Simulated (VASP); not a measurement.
# Band structure of LaIrGe₃

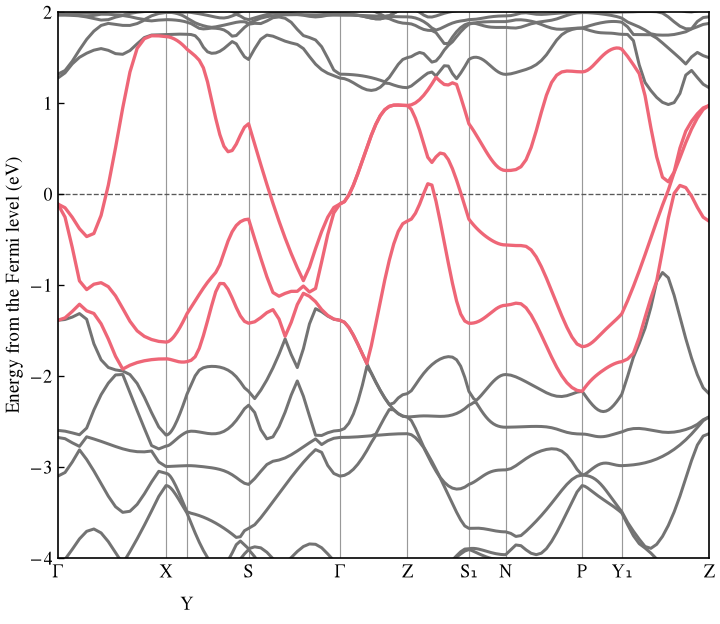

LaIrGe₃ in the tetragonal space group I4mm, a = 4.563 Å and c = 10.366 Å. These bands were calculated in VASP with the r²SCAN functional (10 × 10 × 10 k-points). Zero is the Fermi level.

There is no gap: three bands pass through the Fermi level on the path. The lowest of them runs from −2.17 eV at P to 0.11 eV between Z and S₁ (about 33 % of the way from Z). Another, higher up, runs from −1.68 eV at P to 0.98 eV between Z and Γ (about 13 % of the way from Z). The run leaves out spin–orbit coupling, which for Ir splits and shifts bands noticeably.

Measured cost: 8.1 min on 4 MPI ranks of Intel Xeon 6975P-C (Granite Rapids), shared host (VASP, SCF and bands, r2SCAN, LaGe3Ir, 5 atoms, k-mesh 10×10×10, cutoff 410 eV).
